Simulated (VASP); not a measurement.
# Where the states of Sb lie

Antimony (Sb) in the trigonal space group R3̄m; a = 4.308 Å and c = 11.274 Å. Calculated in VASP with the PBE functional (10 × 10 × 10 k-points). Zero is the Fermi level.

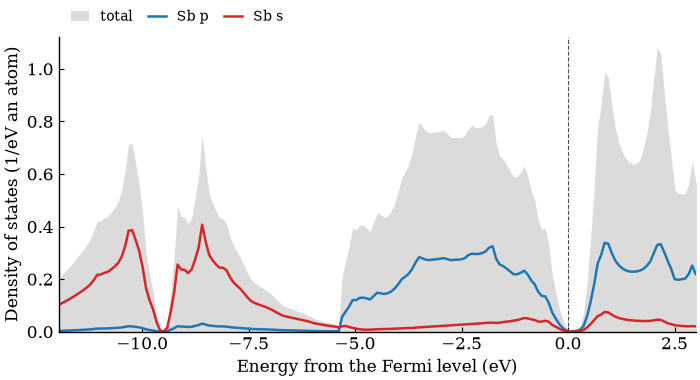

At the Fermi level there are 0.0058 states per eV and atom. That is little: over the 2 eV below, the mean is 0.50, so the Fermi level sits in a dip. The curves by orbital count only what lies inside spheres round the atoms. No spin–orbit coupling is included, which for Sb changes the states noticeably.

The run (VASP, SCF and DOS, PBE, Sb, 2 atoms, k-mesh 10×10×10, cutoff 400 eV) took 45 s on 2 MPI ranks of Intel Xeon Platinum 8259CL at 2.50GHz (Skylake/Cascade Lake), shared host.
